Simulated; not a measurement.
**AlN (P6_3mc): V_N-Cd_Al, q = 0**

Aim: the structure, spin and electronic states of V_N-Cd_Al in AlN (P6_3mc) with charge 0. The model is a cell of 72 host atoms with 1 site emptied and Cd put on another atom's site.

Calculated with an electronic-structure code; plane-wave PAW DFT, r2SCAN; relaxation and single points of a defect supercell.

### Step 1. The structure

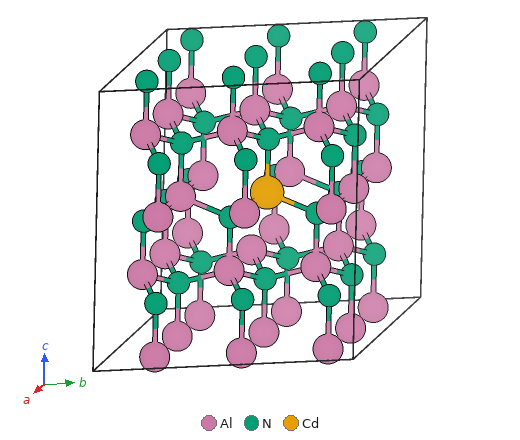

The cell as given, slightly off an axis (aluminium pink, nitrogen teal, cadmium orange).

The cell holds 71 atoms: 35 Al, 35 N and 1 Cd. Cell: a = 9.320 Å, b = 9.320 Å, c = 9.956 Å, α = 90.0°, β = 90.0°, γ = 120.0°. It derives from AlN (space group P6_3mc). Nearest the centre at fractional (0.667, 0.500, 0.470): Cd57 at 0.94 Å, Al33 at 2.37 Å, N63 at 2.37 Å, Al26 at 2.39 Å, N66 at 2.39 Å, N58 at 2.39 Å, Al34 at 2.39 Å, N59 at 2.92 Å.

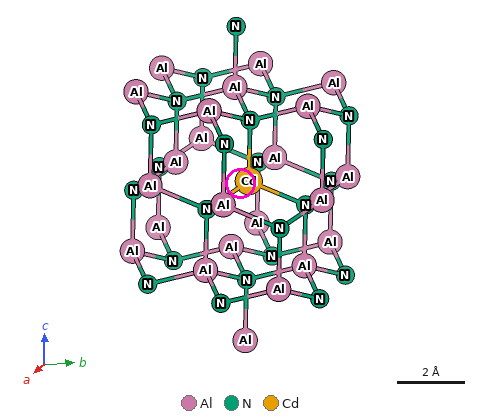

The atoms within 5 Å of the centre. A ring marks the centre wherever it is empty.

As a file:

```xyz
71
Lattice="9.3196 0.0000 0.0000 -4.6598 8.0710 0.0000 0.0000 0.0000 9.9565" Properties=species:S:1:pos:R:3 pbc="T T T"
Al    1.5533    0.8968    2.4852
Al    0.0000    1.7936    4.9743
N     1.5533    0.8968    4.3848
N     0.0000    1.7936    1.8957
Al    1.5533    0.8968    7.4634
Al    0.0000    1.7936    9.9525
N     1.5533    0.8968    9.3631
N     0.0000    1.7936    6.8739
Al    0.0000    3.5871    2.4852
Al   -1.5533    4.4839    4.9743
N     0.0000    3.5871    4.3848
N    -1.5533    4.4839    1.8957
Al    0.0000    3.5871    7.4634
Al   -1.5533    4.4839    9.9525
N     0.0000    3.5871    9.3631
N    -1.5533    4.4839    6.8739
Al   -1.5533    6.2774    2.4852
Al   -3.1065    7.1742    4.9743
N    -1.5533    6.2774    4.3848
N    -3.1065    7.1742    1.8957
Al   -1.5533    6.2774    7.4634
Al   -3.1065    7.1742    9.9525
N    -1.5533    6.2774    9.3631
N    -3.1065    7.1742    6.8739
Al    4.6598    0.8968    2.4852
Al    3.1065    1.7936    4.9743
N     4.6598    0.8968    4.3848
N     3.1065    1.7936    1.8957
Al    4.6598    0.8968    7.4634
Al    3.1065    1.7936    9.9525
N     4.6598    0.8968    9.3631
N     3.1065    1.7936    6.8739
Al    3.1065    3.5871    2.4852
Al    1.5533    4.4839    4.9743
N     1.5533    4.4839    1.8957
Al    3.1065    3.5871    7.4634
Al    1.5533    4.4839    9.9525
N     3.1065    3.5871    9.3631
N     1.5533    4.4839    6.8739
Al    1.5533    6.2774    2.4852
Al    0.0000    7.1742    4.9743
N     1.5533    6.2774    4.3848
N     0.0000    7.1742    1.8957
Al    1.5533    6.2774    7.4634
Al    0.0000    7.1742    9.9525
N     1.5533    6.2774    9.3631
N     0.0000    7.1742    6.8739
Al    7.7663    0.8968    2.4852
Al    6.2130    1.7936    4.9743
N     7.7663    0.8968    4.3848
N     6.2130    1.7936    1.8957
Al    7.7663    0.8968    7.4634
Al    6.2130    1.7936    9.9525
N     7.7663    0.8968    9.3631
N     6.2130    1.7936    6.8739
Al    6.2130    3.5871    2.4852
Cd    4.6598    4.4839    4.9743
N     6.2130    3.5871    4.3848
N     4.6598    4.4839    1.8957
Al    6.2130    3.5871    7.4634
Al    4.6598    4.4839    9.9525
N     6.2130    3.5871    9.3631
N     4.6598    4.4839    6.8739
Al    4.6598    6.2774    2.4852
Al    3.1065    7.1742    4.9743
N     4.6598    6.2774    4.3848
N     3.1065    7.1742    1.8957
Al    4.6598    6.2774    7.4634
Al    3.1065    7.1742    9.9525
N     4.6598    6.2774    9.3631
N     3.1065    7.1742    6.8739
```

Known beforehand: the electronic dielectric constant, (4.49, 4.49, 4.72), and the static one, (8.15, 8.15, 9.65), computed on the host (DFPT, PBEsol, on the r2SCAN cell), and a cell off the functional's own equilibrium shifts the ionic part.

The cell's shortest repeat is 9.3 Å.

### Step 2. Geometry, r2SCAN

Random displacements of about 0.05 Å break the site symmetry at the start, so that the relaxation can reach a distorted minimum if there is one. Forces are taken at one point at (¼, ¼, ¼).

q0.relax/input.yaml

```yaml
crystal:
  lattice:
    - [3.10652185, 3.0e-08, 0.0]
    - [-1.55326095, 2.69032682, 0.0]
    - [0.0, 0.0, 4.97823886]
  atoms:
    - { symbol: Al, position: [0.66666667, 0.33333333, 0.49920333] }
    - { symbol: Al, position: [0.33333333, 0.66666667, 0.99920333] }
    - { symbol: "N", position: [0.66666667, 0.33333333, 0.88079667] }
    - { symbol: "N", position: [0.33333333, 0.66666667, 0.38079667] }
  supercell: [3, 3, 2]
  defects: [{ vacancy: 34 }, { substitution: { at: 57, symbol: Cd } }]
basis:
  ecutwfc: 500
  xc_grid: 2
hamiltonian:
  xc: r2scan
  pseudopotentials: { kind: paw, paw: { folder: soft_1 } }
kpoints:
  mp_grid: { grid: [1, 1, 1], shift: [0.25, 0.25, 0.25] }
scf:
  occupations: { method: fixed }
  max_iter: 80
output:
  forces: true
  charged_corrections:
    epsilon: [4.49, 4.49, 4.72]
    static_epsilon: [8.15, 8.15, 9.65]
    defect_position: [0.666667, 0.5, 0.47]
relax:
  f_tol: 0.02
  max_steps: 80
  random_displacement: { amplitude: 0.05, seed: 3997 }
checkpoint:
  write: "../q0.relax.run"
  compress: false
  write_wavefunctions: true
  write_every: 100000
```

Command:

```
$ dft run input.yaml --threads 8 --pin off --max-ram 15073MiB --backend cpu --events-out ev --progress --plain --runs-dir out
```

Numbers of over 12 decimals in the logs are rounded to 6 here.

The log of the run:

```text
[... repeated set-up lines and file paths are left out, and long positions are rounded to six places ...]
Engine: dft, aarch64-unknown-linux-gnu
Pseudopotentials: kind: paw
Pseudopotential: Al, paw, valence charge 3, recommended cutoff 500 eV (meta_gga), soft_1/Al.paw
Pseudopotential: N, paw, valence charge 5, recommended cutoff 500 eV (meta_gga), soft_1/N.paw
Pseudopotential: Cd, paw, valence charge 20, recommended cutoff 500 eV (meta_gga), soft_1/Cd.paw
Functional definition: r2SCAN
  parameter k0 = 0.174
  parameter k1 = 0.065
  parameter a1 = 4.9479
  exchange = r2scan_x(k0 = k0, k1 = k1, a1 = a1)
  correlation = r2scan_c
Crystal: 71 atoms, lattice volume = 748.907 Å³
Basis set: ecut = 500 eV, 18913 PW (Γ), exchange–correlation on 144×144×150 points (8 copies of the dense FFT grid, shifted against one another)
Bands: 221, of which v1, the nominal top of the filled ones, is band 150 counted from 1 (149 counted from 0)
Symmetry: 1 space group operations
k-points: 1
Non-local potential: Al, projectors of the file, l = 0: 2, l = 1: 2, l = 2: 1
Non-local potential: N, projectors of the file, l = 0: 2, l = 1: 2, l = 2: 1
Non-local potential: Cd, projectors of the file, l = 0: 3, l = 1: 2, l = 2: 2, l = 3: 1
PAW form: soft (Blöchl's): semilocal exchange-correlation on the pseudo side does not see the compensation charge
PAW frozen core: Al, regenerated for the run's functional (the file was generated under x = pbe(κ = 0.804, μ = 0.219515), c = pbe(β = 0.066725))
PAW frozen core: N, regenerated for the run's functional (the file was generated under x = pbe(κ = 0.804, μ = 0.219515), c = pbe(β = 0.066725))
PAW frozen core: Cd, regenerated for the run's functional (the file was generated under x = pbe(κ = 0.804, μ = 0.219515), c = pbe(β = 0.066725))
PAW one-centre angular grid: Al, 302 points (default); XC on 160 Gauss nodes
PAW one-centre angular grid: N, 302 points (default); XC on 160 Gauss nodes
PAW one-centre angular grid: Cd, 590 points (default); XC on 160 Gauss nodes
Initial density: superposition of atomic densities (chi_scale 0.1, normalization cell, long waves kept (reshape's long-wave potential 0.59 eV rms))
Initial wavefunctions: pseudopotential atomic-orbital guess
Functional: x = r2scan, c = r2scan; τ floored in thin density (d = 2e-4 eV/Å³)
SCF iter   1: F=—  HF=-40794.418792 eV  |F-HF|=—  |Δ(HF+E_count)|=         —  Δρ=1.33e-1  dr2=1.69e2  dr2_τ=1.87e1  ethr=3.10e-3  ⟨swp⟩=5.0  Hψ=709  notcnv=0  defer=68
preconditioner: auto → Resta (q_TF=auto, 2.342 Å⁻¹)  ε∞=3.3  [insulator: Δε(μ)=4.099 eV  Ē_g=15.259 eV  n_scr=162 (ndim 8)  ℏωp=23.2 eV  f_vac=0.000  ε∞_Penn≈3.3]
SCF iter   2: F=—  HF=-40752.900728 eV  |F-HF|=—  |Δ(HF+E_count)|=    4.15e1  Δρ=4.62e-2  dr2=1.22e1  dr2_τ=3.57e0  ethr=3.10e-3  ⟨swp⟩=3.0  Hψ=393  notcnv=0  defer=68
SCF iter   3: F=—  HF=-40756.279003 eV  |F-HF|=—  |Δ(HF+E_count)|=    3.38e0  Δρ=2.37e-2  dr2=2.84e0  dr2_τ=1.50e-1  ethr=3.10e-3  ⟨swp⟩=3.0  Hψ=343  notcnv=0  defer=68
SCF iter   4: F=—  HF=-40756.610908 eV  |F-HF|=—  |Δ(HF+E_count)|=   3.32e-1  Δρ=3.01e-3  dr2=5.18e-2  dr2_τ=7.67e-3  ethr=9.45e-4  ⟨swp⟩=3.0  Hψ=311  notcnv=0  defer=68
SCF iter   5: F=—  HF=-40756.606510 eV  |F-HF|=—  |Δ(HF+E_count)|=   4.40e-3  Δρ=1.11e-3  dr2=7.37e-3  dr2_τ=7.70e-4  ethr=1.73e-5  ⟨swp⟩=3.0  Hψ=383  notcnv=0  defer=69
SCF iter   6: F=—  HF=-40756.605285 eV  |F-HF|=—  |Δ(HF+E_count)|=   1.22e-3  Δρ=2.45e-4  dr2=4.15e-4  dr2_τ=3.30e-5  ethr=2.46e-6  ⟨swp⟩=2.0  Hψ=310  notcnv=0  defer=69
SCF iter   7: F=—  HF=-40756.605458 eV  |F-HF|=—  |Δ(HF+E_count)|=   1.72e-4  Δρ=7.35e-5  dr2=3.95e-5  dr2_τ=4.29e-6  ethr=1.38e-7  ⟨swp⟩=2.0  Hψ=266  notcnv=0  defer=69
SCF iter   8: F=-40756.605454 eV  HF=-40756.605458 eV  |F-HF|=3.49e-6  |Δ(HF+E_count)|=   1.76e-7  Δρ=2.84e-5  dr2=5.32e-6  dr2_τ=7.64e-7  ethr=3.33e-9  ⟨swp⟩=4.0  Hψ=636  notcnv=0
SCF 1 converged in 8 iterations: F = -40756.605454 eV  dr2 = 5.32e-6
  greatest PAW one-centre occupation: 1.002 electrons in one spin orbital (limit 2), on the Cd atom at site 56 (counted from 0), in its partial waves of l = 0
relax step   1: F+E_penalty+E_count = -40756.60545429 eV  Δ(F+E_penalty+E_count) = +0.000e0 eV  max|allowed force component| = 8.813e0 eV/Å  Δτ_max = 0.0000 Å  (8 SCF iters, dr2 threshold 1.00e-5 eV, accepted)
[... the SCF cycles and remarks between the steps are left out from here to the last step ...]
relax step   2: F+E_penalty+E_count = -40760.46093281 eV  Δ(F+E_penalty+E_count) = -3.855e0 eV  max|allowed force component| = 2.780e0 eV/Å  Δτ_max = 0.1794 Å  (6 SCF iters, dr2 threshold 1.00e-4 eV, accepted)
relax step   3: F+E_penalty+E_count = -40761.60551490 eV  Δ(F+E_penalty+E_count) = -1.145e0 eV  max|allowed force component| = 7.710e-1 eV/Å  Δτ_max = 0.1910 Å  (6 SCF iters, dr2 threshold 1.00e-4 eV, accepted)
relax step   4: F+E_penalty+E_count = -40761.66603999 eV  Δ(F+E_penalty+E_count) = -6.053e-2 eV  max|allowed force component| = 3.599e-1 eV/Å  Δτ_max = 0.2000 Å  (6 SCF iters, dr2 threshold 4.57e-5 eV, accepted)
relax step   5: F+E_penalty+E_count = -40761.70567158 eV  Δ(F+E_penalty+E_count) = -3.963e-2 eV  max|allowed force component| = 9.904e-2 eV/Å  Δτ_max = 0.0679 Å  (6 SCF iters, dr2 threshold 9.96e-6 eV, accepted)
relax step   6: F+E_penalty+E_count = -40761.70723173 eV  Δ(F+E_penalty+E_count) = -1.560e-3 eV  max|allowed force component| = 3.103e-2 eV/Å  Δτ_max = 0.0074 Å  (5 SCF iters, dr2 threshold 7.43e-7 eV, accepted)
relax step   7: F+E_penalty+E_count = -40761.70086563 eV  Δ(F+E_penalty+E_count) = +6.366e-3 eV  max|allowed force component| = 9.198e-2 eV/Å  Δτ_max = 0.0116 Å  (6 SCF iters, rejected (line search))
SCF iter   1: F=—  HF=-40761.709825 eV  |F-HF|=—  |Δ(HF+E_count)|=         —  Δρ=8.20e-4  dr2=6.01e-3  dr2_τ=2.65e-2  ethr=1.95e-5  ⟨swp⟩=5.0  Hψ=428  notcnv=0  defer=69
SCF iter   2: F=—  HF=-40761.708649 eV  |F-HF|=—  |Δ(HF+E_count)|=   1.18e-3  Δρ=4.83e-4  dr2=1.99e-3  dr2_τ=2.68e-5  ethr=2.00e-6  ⟨swp⟩=2.0  Hψ=342  notcnv=0  defer=69
SCF iter   3: F=—  HF=-40761.708085 eV  |F-HF|=—  |Δ(HF+E_count)|=   5.64e-4  Δρ=1.00e-4  dr2=5.06e-5  dr2_τ=8.98e-6  ethr=6.64e-7  ⟨swp⟩=2.0  Hψ=288  notcnv=0  defer=66
SCF iter   4: F=—  HF=-40761.707597 eV  |F-HF|=—  |Δ(HF+E_count)|=   4.88e-4  Δρ=3.95e-5  dr2=7.31e-6  dr2_τ=7.59e-7  ethr=1.69e-8  ⟨swp⟩=2.0  Hψ=305  notcnv=0  defer=66
SCF iter   5: F=—  HF=-40761.707601 eV  |F-HF|=—  |Δ(HF+E_count)|=   4.59e-6  Δρ=1.73e-5  dr2=2.29e-6  dr2_τ=3.32e-7  ethr=2.44e-9  ⟨swp⟩=2.0  Hψ=296  notcnv=0  defer=66
SCF iter   6: F=-40761.707601 eV  HF=-40761.707601 eV  |F-HF|=3.32e-9  |Δ(HF+E_count)|=   2.70e-7  Δρ=2.44e-6  dr2=4.27e-8  dr2_τ=3.38e-9  ethr=3.33e-11  ⟨swp⟩=3.0  Hψ=652  notcnv=0
SCF 8 converged in 6 iterations: F = -40761.707601 eV  dr2 = 4.27e-8
relax step   8: F+E_penalty+E_count = -40761.70760114 eV  Δ(F+E_penalty+E_count) = -3.694e-4 eV  max|allowed force component| = 7.632e-3 eV/Å  Δτ_max = 0.0033 Å  (6 SCF iters, accepted)
NSCF: frozen V_eff on 1 k-points
the band table was solved once a step of the walk had ended and its energy, with any forces and stress, was formed, with the checks that follow a solve (1193 applications of the Hamiltonian). They found nothing against the state; [...]
iter 1 solved again at ethr=1.43e-11 eV; its pass at ethr=3.10e-3 eV (dr2=4.29e-8 eV) is discarded
SCF iter   1: F=—  HF=-40761.707601 eV  |F-HF|=—  |Δ(HF+E_count)|=         —  Δρ=2.44e-6  dr2=4.26e-8  dr2_τ=3.38e-9  ethr=1.43e-11  ⟨swp⟩=1.0  Hψ=617  notcnv=0
SCF iter   2: F=-40761.707601 eV  HF=-40761.707601 eV  |F-HF|=8.35e-9  |Δ(HF+E_count)|=   5.19e-9  Δρ=1.29e-6  dr2=1.16e-8  dr2_τ=5.13e-10  ethr=1.42e-11  ⟨swp⟩=3.0  Hψ=524  notcnv=0
SCF 9 converged in 2 iterations: F = -40761.707601 eV  dr2 = 1.16e-8
NSCF: frozen V_eff on 1 k-points
the band table was solved once a step of the walk had ended and its energy, with any forces and stress, was formed, with the checks that follow a solve (789 applications of the Hamiltonian). They found nothing against the state; [...]
SCF converged after 2 iterations
Free energy (F): -40761.707601 eV
Harris-Foulkes:  -40761.707601 eV  (|F-HF|=8.35e-9)
Internal energy: -40761.707601 eV  (E = F + TS)
E sigma→0 (E₀):  -40761.707601 eV
Fermi energy:    7.615976 eV
--- Per-component energies (eV) ---
  E_band       = -65.752030
  E_kinetic    = 5965.041616
  E_local      = -11986.171298  (includes V_loc(G=0)·N_el)
  E_nonlocal   = 1648.346752
  E_hartree    = 4927.039840
  E_xc         = -3520.730501
  E_vxc        = -4345.353295  (∫ρ·V_xc dr)
  E_paw        = -25294.095921  (= ΣΔE_a)
  E_vpaw       = -1436.774804  (= ΣTr[D̂ρ^β])
  E_aug_tail   = 0.000379  (compensation charges beyond the density's cutoff)
  E_vtau       = 235.079240  (kinetic-family band-sum trace: ∫τ·v_τ [+ j·A + Jᵃ·Aᵃ] dr)
  E_ewald      = -12497.435152
  E_core_change = -3.703316  (= ΣΔE_core)
  E_smearing   = -0.000000  (= −TS)
  E_closure    = 0.000000  (closes the sum)
  Σ components = -40761.707601   (vs F -40761.707601, Δ=0.00e0)
--- Forces (eV/Å), atoms counted from 1 ---
  atom   1  Al     0.00040433    -0.00176304    -0.00067195
  atom   2  Al    -0.00111110     0.00057674    -0.00071374
  [... 23 atoms left out ...]
  atom  26  Al     0.00024689     0.00595831    -0.00066616
  [... 6 atoms left out ...]
  atom  33  Al     0.00067221    -0.00070322    -0.00166707
  atom  34  Al     0.00496013    -0.00202092    -0.00069981
  [... 1 atom left out ...]
  atom  36  Al    -0.00212338    -0.00150856    -0.00114306
  [... 20 atoms left out ...]
  atom  57  Cd     0.00068691     0.00064399    -0.00749043
  atom  58  N     -0.00112696    -0.00178754     0.00168106
  atom  59  N      0.00174134     0.00167032     0.00153928
  [... 3 atoms left out ...]
  atom  63  N     -0.00069775    -0.00103418     0.00029671
  atom  64  Al    -0.00058156    -0.00540363     0.00192096
  [... 1 atom left out ...]
  atom  66  N     -0.00205667     0.00028758     0.00160086
  [... 5 atoms left out ...]
  max |Σ_I F_I| component: 1.03e-2 eV/Å
--- Band table (eV) ---
  k-point 0: bands = ["-96.1545", "-56.3060", "-56.2942", "-56.2716", [... 213 left out ...] "17.9088", "17.9755", "18.0214", "18.1000"]
--- Relaxed structure (8 steps of the walk, 7 accepted, 0 SCFs on fresh bases) ---
  F+E_penalty+E_count = -40761.70760114 eV   max|allowed force component| = 7.632e-3 eV/Å
  atoms:
    - { symbol: Al, position: [0.221989, 0.110204, 0.250804] }
    - { symbol: Al, position: [0.110949, 0.221130, 0.499872] }
    [... 23 atoms left out ...]
    - { symbol: Al, position: [0.441766, 0.213460, 0.503314] }
    [... 6 atoms left out ...]
    - { symbol: Al, position: [0.558711, 0.445402, 0.231823] }
    - { symbol: Al, position: [0.441436, 0.560434, 0.503669] }
    [... 1 atom left out ...]
    - { symbol: Al, position: [0.554102, 0.443197, 0.755318] }
    [... 20 atoms left out ...]
    - { symbol: Cd, position: [0.722710, 0.527190, 0.485567] }
    - { symbol: N, position: [0.895064, 0.434762, 0.434094] }
    - { symbol: N, position: [0.781784, 0.556860, 0.187137] }
    [... 3 atoms left out ...]
    - { symbol: N, position: [0.773977, 0.552926, 0.708540] }
    - { symbol: Al, position: [0.891282, 0.780619, 0.248883] }
    [... 1 atom left out ...]
    - { symbol: N, position: [0.895221, 0.793017, 0.434096] }
    [... 5 atoms left out ...]
```

The job ended after 47 s (8 threads of Arm Neoverse V2, shared host; peak memory 1.7 GiB; 5.7 min of CPU time).

The steps of the relaxation:

```csv
step,energy less that of the first step (eV),largest force component (eV/Å)
1,0.0000,8.8130
2,-3.8555,2.7800
3,-5.0001,0.7710
4,-5.0606,0.3599
5,-5.1002,0.0990
6,-5.1018,0.0310
7,-5.0954,0.0920
8,-5.1021,0.0076
```

Relaxation step 7 was tried and not accepted.

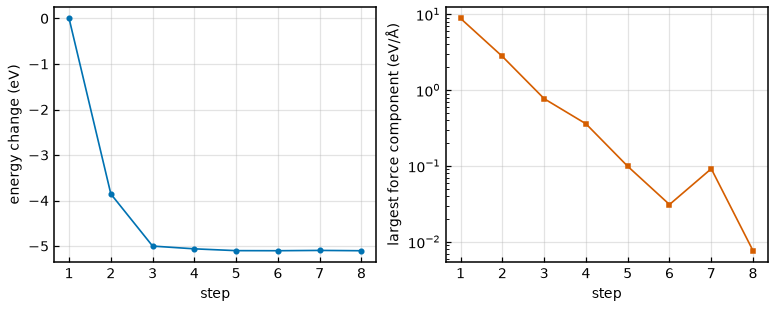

Energy and largest force along the relaxation.

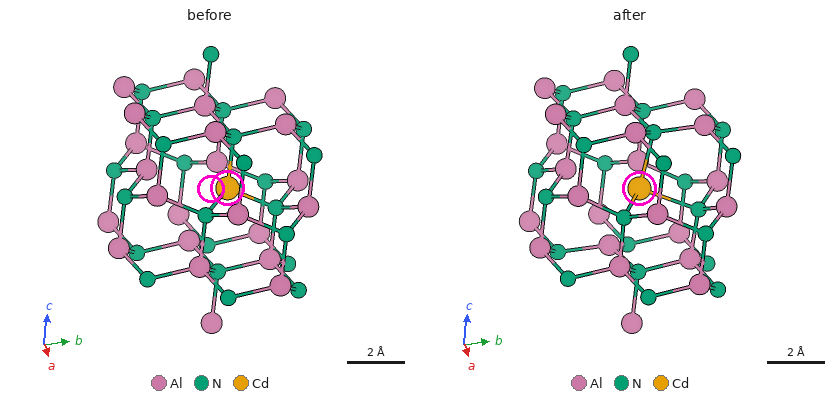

Before and after: the atoms that start within 5 Å of the centre. Cd57, which moves most, is ringed if it is among them. A ring with no atom in it marks the empty centre.

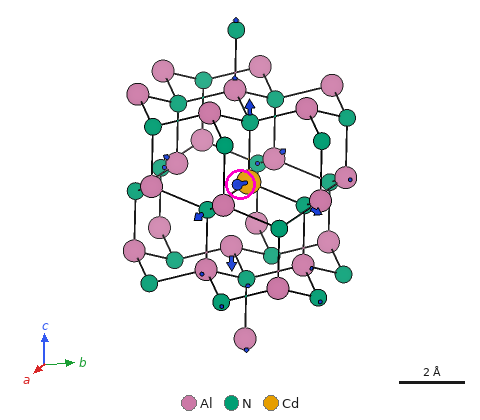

Displacements in the relaxation from the typed sites near the centre, exaggerated, the mean shift taken out; the longest in the cell stands for 0.46 Å. A ring marks the centre wherever it is empty.

The atoms that moved most (Å, from the sites as typed, ahead of the random displacement, the mean shift of all atoms taken out):

```csv
atom,dx,dy,dz,length
Cd57,-0.380,-0.222,-0.138,0.461
N63,-0.022,-0.014,0.182,0.184
Al33,0.026,0.015,-0.175,0.178
N66,-0.011,0.130,-0.061,0.144
N58,0.104,-0.071,-0.061,0.140
Al34,-0.049,0.047,0.042,0.080
Al26,0.017,-0.064,0.039,0.076
N38,-0.021,-0.009,0.061,0.066
```

The largest force component ends at 0.0076 eV/Å, within the tolerance of 0.02 eV/Å. The energy fell by 5.10 eV, counted from the randomly displaced start.

Neighbours of the ideal centre at the end:

| atom | distance (Å) |
| --- | --- |
| Cd57 | 0.478 |
| Al34 | 2.453 |
| Al26 | 2.457 |
| N66 | 2.511 |
| N58 | 2.514 |
| Al33 | 2.526 |
| N63 | 2.528 |
| N59 | 2.966 |
| Al36 | 2.983 |

(Continued in part 2 of 2.)

[Logs are printed without paths, hosts, clocks, repeated set-up lines and the standing remarks that a program may print on its own settings, such as how far it seeks lower states.]

[Hosts, paths, dates, database ids (printed as entryN), source tags and the programs' standing remarks are cut or masked in the printed files.]

[A defect's name tells the site on which it was built; relaxed atoms can leave that site.]

[For some hosts the program warned that the k-mesh of the response run may be too coarse for force constants and the static dielectric constant; such warnings are not shown here.]
